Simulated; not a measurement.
## Single-point calculation, with input and output: MoTe$_{2}$

MoTe$_{2}$ (6 atoms in the cell), computed with DFT, PBE, plane waves, PAW, no spin polarisation.

The structure derives from a Materials Project entry. The geometry comes from this level: r2scan-rvv10 (a point of a series of volumes). It belongs to a series of runs on one base structure; here: volume +12%. Figures and captions count atoms from 1; the log counts them from 0 in places.

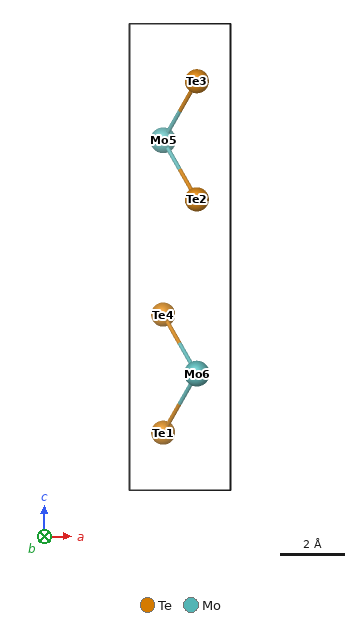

Fig. 1: The input geometry (ball-and-stick view of the cell of the calculation, along the b axis; atoms are numbered from 1 in the order of the input). An atom can appear more than once, as a periodic image. Near neighbours in the periodic cell (some may lie outside the picture): Te has 3 Mo at 2.83 Å; Mo has 6 Te at 2.83 Å.

### Input file
```yaml
crystal:
  lattice:
    - [3.6784990919, 0.0, 0.0]
    - [-1.839249546, 3.1856736614, 0.0]
    - [0.0, 0.0, 14.7220445294]
  atoms:
    - { symbol: Te, position: [0.3333333333, 0.6666666667, 0.1233989677] }
    - { symbol: Te, position: [0.6666666667, 0.3333333333, 0.6234238173] }
    - { symbol: Te, position: [0.6666666667, 0.3333333333, 0.8766010323] }
    - { symbol: Te, position: [0.3333333333, 0.6666666667, 0.3765761827] }
    - { symbol: Mo, position: [0.3333333333, 0.6666666667, 0.7500123839] }
    - { symbol: Mo, position: [0.6666666667, 0.3333333333, 0.2499876161] }
kpoints:
  mp_grid: { grid: [6, 6, 1] }
hamiltonian:
  xc: pbe
scf:
  occupations: { method: fermi_dirac, width: 0.02 }
  n_extra_bands: 5
output:
  forces: true
  stress: true
  eigenvalues: true
basis:
  ecutwfc: 260
```

Launched with:
```bash
dft run input.yaml --threads 2 --pin off --max-ram 3686MiB --backend cpu --events-out ev --progress --plain --runs-dir out
```

### Log
```
Warning: basis.ecutwfc = 260 eV is below the records' recommended 420 eV, and the density's cutoff is lower with it unless basis.ecutrho_ratio is high enough to keep the records' density cutoff: compare with a run at a higher cutoff
scf.n_extra_bands = 5 over 46 filled bands (N_el = 92.0): the run solves 51 bands
Engine: dft, x86_64-unknown-linux-gnu
Pseudopotentials: kind: paw
Pseudopotential: Te, paw, valence charge 16, recommended cutoff 420 eV (normal), Te.paw
Pseudopotential: Mo, paw, valence charge 14, recommended cutoff 420 eV (normal), Mo.paw
Functional definition: PBE
  parameter kappa = 0.804
  parameter beta = 0.06672455060314922
  exchange = pbe_x(kappa = kappa, mu = beta*pi^2/3)
  correlation = pbe_c(beta = beta)
Crystal: 6 atoms, lattice volume = 172.520 Å³
Basis set: ecut = 260 eV, 1635 PW (Γ), exchange–correlation on 40×40×160 points (8 copies of the dense FFT grid, shifted against one another)
Bands: 51, of which v1, the nominal top of the filled ones, is band 46 counted from 1 (45 counted from 0)
Symmetry: 12 space group operations
Space group: P-3m1 (ITA 164), of the structure as read, at distance tolerance 5.6e-5 Å
k-points: 7 of 36
Non-local potential: Te, projectors of the file, l = 0: 2, l = 1: 2, l = 2: 2, l = 3: 2
Non-local potential: Mo, projectors of the file, l = 0: 3, l = 1: 2, l = 2: 2, l = 3: 1
PAW form: soft (Blöchl's): semilocal exchange-correlation on the pseudo side does not see the compensation charge
PAW one-centre angular grid: Te, 590 points (default); XC on 64 Gauss nodes
PAW one-centre angular grid: Mo, 590 points (default); XC on 64 Gauss nodes
Initial density: superposition of atomic densities (neutral atoms: chi_scale 0, normalization atom), corrected by the library's trained network
Initial wavefunctions: pseudopotential atomic-orbital guess
Functional: x = pbe(κ = 0.804, μ = 0.2195149727645171), c = pbe(β = 0.06672455060314922)
SCF iter   1: F=—  HF=-37830.334588 eV  |F-HF|=—  |Δ(HF+E_count)|=         —  Δρ=1.02e-2  dr2=7.64e-2  ethr=1.77e-3  ⟨swp⟩=6.6  Hψ=1305  notcnv=0
preconditioner: auto → Resta (q_TF=auto, 2.457 Å⁻¹)  ε∞=9.8  [insulator: Δε(μ)=0.859 eV  Ē_g=5.723 eV  σ=0.020 eV  W_gap=1.00  n_scr=52 (ndim 8)  ℏωp=17.0 eV  f_vac=0.045  D(μ)=0.00/eV (n_scr^D=0)  ε∞_Penn≈9.8]
SCF iter   2: F=—  HF=-37830.294779 eV  |F-HF|=—  |Δ(HF+E_count)|=   3.98e-2  Δρ=4.71e-3  dr2=1.49e-2  ethr=8.31e-5  ⟨swp⟩=2.0  Hψ=773  notcnv=0  defer=4
SCF iter   3: F=—  HF=-37830.296558 eV  |F-HF|=—  |Δ(HF+E_count)|=   1.78e-3  Δρ=2.02e-3  dr2=1.40e-2  ethr=1.62e-5  ⟨swp⟩=2.0  Hψ=692  notcnv=0  defer=4
SCF iter   4: F=—  HF=-37830.295641 eV  |F-HF|=—  |Δ(HF+E_count)|=   9.18e-4  Δρ=8.05e-4  dr2=8.77e-4  ethr=1.52e-5  ⟨swp⟩=2.0  Hψ=451  notcnv=0  defer=4
SCF iter   5: F=—  HF=-37830.295881 eV  |F-HF|=—  |Δ(HF+E_count)|=   2.40e-4  Δρ=1.00e-4  dr2=3.09e-5  ethr=9.53e-7  ⟨swp⟩=2.0  Hψ=477  notcnv=0  defer=4
SCF iter   6: F=—  HF=-37830.296009 eV  |F-HF|=—  |Δ(HF+E_count)|=   1.28e-4  Δρ=2.22e-5  dr2=2.87e-6  ethr=3.36e-8  ⟨swp⟩=2.0  Hψ=478  notcnv=0  defer=4
SCF iter   7: F=—  HF=-37830.296009 eV  |F-HF|=—  |Δ(HF+E_count)|=   6.66e-7  Δρ=9.25e-6  dr2=4.22e-7  ethr=3.12e-9  ⟨swp⟩=2.0  Hψ=466  notcnv=0  defer=4
SCF iter   8: F=-37830.296010 eV  HF=-37830.296010 eV  |F-HF|=2.71e-8  |Δ(HF+E_count)|=   4.94e-8  Δρ=2.54e-6  dr2=5.41e-8  ethr=1.09e-10  ⟨swp⟩=6.4  Hψ=1200  notcnv=0
the search or the solves at the SCF's close seem to have found levels that the self-consistency loop had missed (the run counts 1). By its estimate they hold under 1e-12 electrons; where the run keeps them, the occupations were computed again with them
SCF 1 converged in 8 iterations: F = -37830.296010 eV  dr2 = 5.41e-8
  greatest PAW one-centre occupation: 1.005 electrons in one spin orbital (limit 2), on the Te atom at site 3 (counted from 0), in its partial waves of l = 2
```

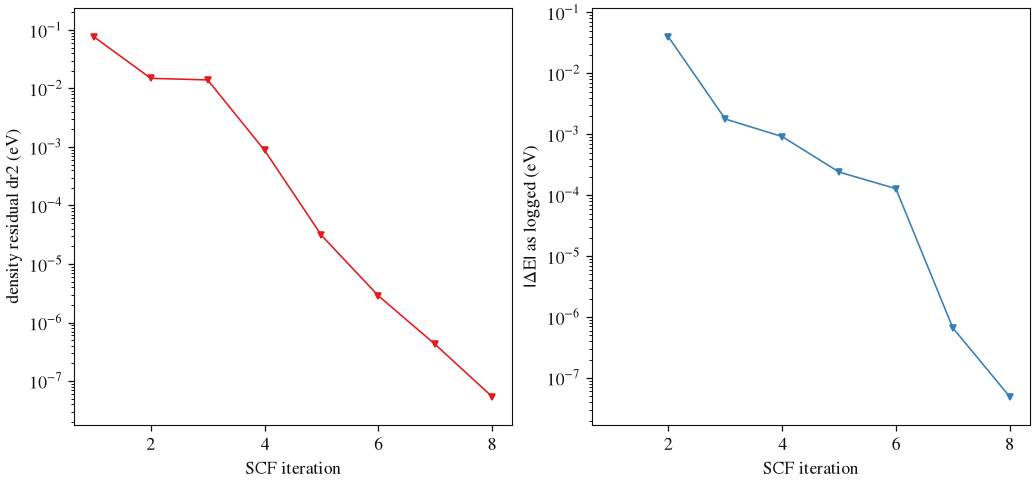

Fig. 2: Convergence of the self-consistent field: density residual dr2 and size of the energy change against the SCF iteration. The residual falls at every step.

```
SCF converged after 8 iterations
Free energy (F): -37830.296010 eV
Harris-Foulkes:  -37830.296010 eV  (|F-HF|=2.71e-8)
Internal energy: -37830.296010 eV  (E = F + TS)
E sigma→0 (E₀):  -37830.296010 eV
Fermi energy:    10.546036 eV
--- Per-component energies (eV) ---
  E_band       = -1354.435573
  E_kinetic    = 1611.377085
  E_local      = -8251.094812  (includes V_loc(G=0)·N_el)
  E_nonlocal   = -961.571717
  E_hartree    = 4467.315668
  E_xc         = -862.049129
  E_vxc        = -871.434796  (∫ρ·V_xc dr)
  E_paw        = -25052.210614  (= ΣΔE_a)
  E_vpaw       = -1816.324461  (= ΣTr[D̂ρ^β])
  E_aug_tail   = -0.014624  (compensation charges beyond the density's cutoff)
  E_ewald      = -8782.047866
  E_smearing   = -0.000000  (= −TS)
  E_closure    = -0.000000  (closes the sum)
  Σ components = -37830.296010   (vs F -37830.296010, Δ=0.00e0)
--- Forces (eV/Å), atoms counted from 1 ---
  atom   1  Te    -0.00000000    -0.00000000     1.07721369
  atom   2  Te    -0.00000000     0.00000000     1.07717798
  atom   3  Te     0.00000000     0.00000000    -1.07721369
  atom   4  Te     0.00000000    -0.00000000    -1.07717798
  atom   5  Mo    -0.00000000    -0.00000000    -0.00001833
  atom   6  Mo    -0.00000000     0.00000000     0.00001833
  max |Σ_I F_I| component: 1.39e-17 eV/Å
--- Stress (GPa, compression-positive) ---
       -6.400482       0.000000      -0.000000
        0.000000      -6.400482      -0.000000
       -0.000000      -0.000000      -6.856541
  P = ⅓ Tr σ = -6.5525 GPa (-65.525 kbar)
--- Band table (eV; the first three rows and the last of 7) ---
  k-point 0: bands = ["-50.9563", "-50.9563", "-26.6920", "-26.6920", "-26.6902", "-26.6902", "-26.6833", "-26.6833", "-26.6683", "-26.6683", "-26.6362", "-26.6362", "-26.6295", "-26.6295", "-26.6276", "-26.6276", "-26.6257", "-26.6257", "-26.6203", "-26.6155", "-26.6112", "-26.5983", "-24.9542", "-24.9510", "-24.8934", "-24.8934", "-24.8897", "-24.8897", "-2.1161", "-1.9052", "-1.4105", "-1.0994", "5.0491", "6.0001", "7.5917", "8.5693", "8.5693", "8.5850", "8.5850", "9.2196", "9.2196", "9.2521", "9.2521", "9.4696", "9.6797", "10.1228", "12.6201", "12.6201", "12.7145", "12.7145", "12.7713"]
  k-point 1: bands = ["-50.9552", "-50.9551", "-26.6837", "-26.6828", "-26.6817", "-26.6797", "-26.6767", "-26.6767", "-26.6738", "-26.6660", "-26.6440", "-26.6427", "-26.6270", "-26.6264", "-26.6254", "-26.6226", "-26.6198", "-26.6181", "-26.6139", "-26.6060", "-26.5969", "-26.5839", "-24.9463", "-24.9383", "-24.9086", "-24.9057", "-24.8963", "-24.8931", "-1.8031", "-1.6000", "-1.1764", "-0.8889", "5.4162", "6.3402", "7.4033", "7.7955", "7.8578", "8.3220", "8.8084", "8.8284", "8.8361", "8.8702", "9.0405", "9.4883", "9.7325", "9.7786", "11.6606", "11.8751", "11.9909", "12.1626", "12.2108"]
  k-point 2: bands = ["-50.9530", "-50.9529", "-26.6850", "-26.6820", "-26.6816", "-26.6802", "-26.6761", "-26.6753", "-26.6740", "-26.6649", "-26.6402", "-26.6384", "-26.6343", "-26.6342", "-26.6322", "-26.6306", "-26.6168", "-26.6116", "-26.6062", "-26.6059", "-26.6044", "-26.6001", "-24.9480", "-24.9457", "-24.9288", "-24.9252", "-24.9032", "-24.9004", "-1.0241", "-0.8596", "-0.5993", "-0.3957", "5.8951", "6.1741", "6.4744", "6.6109", "6.8159", "7.1030", "8.2055", "8.2758", "8.4201", "8.9266", "9.2022", "9.3034", "9.3407", "9.4078", "11.2022", "11.4635", "11.6036", "11.6667", "12.0446"]
  k-point 6: bands = ["-50.9513", "-50.9513", "-26.6903", "-26.6903", "-26.6890", "-26.6871", "-26.6849", "-26.6848", "-26.6848", "-26.6717", "-26.6487", "-26.6445", "-26.6445", "-26.6392", "-26.6351", "-26.6311", "-26.6307", "-26.6307", "-26.6130", "-26.6130", "-26.6122", "-26.6122", "-24.9558", "-24.9558", "-24.9366", "-24.9331", "-24.9180", "-24.9180", "-0.2037", "-0.2037", "0.0181", "0.0181", "5.9952", "6.0726", "6.0726", "6.1697", "6.5667", "6.7978", "7.2808", "7.2808", "7.2911", "7.2911", "8.4565", "8.4565", "10.0039", "10.1275", "10.9879", "10.9879", "11.4669", "12.1427", "12.1427"]
```

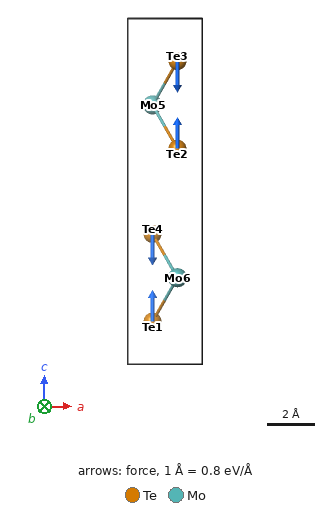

Fig. 3: Forces on the atoms as blue arrows (ball-and-stick view of the cell of the calculation, along the b axis; atoms are numbered from 1 in the order of the input). The largest act on all 4 Te atoms (1.08 eV/Å). The geometry is not a stationary point of this energy.

### Key numbers

```json
{"quantity": "outcome", "value": "converged"}
{"quantity": "space group (tolerance 0.01 Å)", "value": "P6₃/mmc (194)"}
{"quantity": "electrons treated", "value": "92"}
{"quantity": "free energy", "value": "−37830.2960 eV"}
{"quantity": "Fermi energy", "value": "10.546 eV"}
{"quantity": "gap on the k-point mesh", "value": "0.86 eV"}
{"quantity": "pressure", "value": "−6.55 GPa"}
{"quantity": "largest force (length of the vector)", "value": "1.077 eV/Å"}
{"quantity": "hardware", "value": "2 threads of Intel Xeon @ 2.90GHz (Ice Lake), 192 GiB of memory available, shared host"}
{"quantity": "wall time", "value": "1.6 s (CPU time 2.9 s)"}
{"quantity": "peak memory", "value": "0.42 GiB"}
```

### Notes

Warnings of the run: the cutoff is below the recommended one.
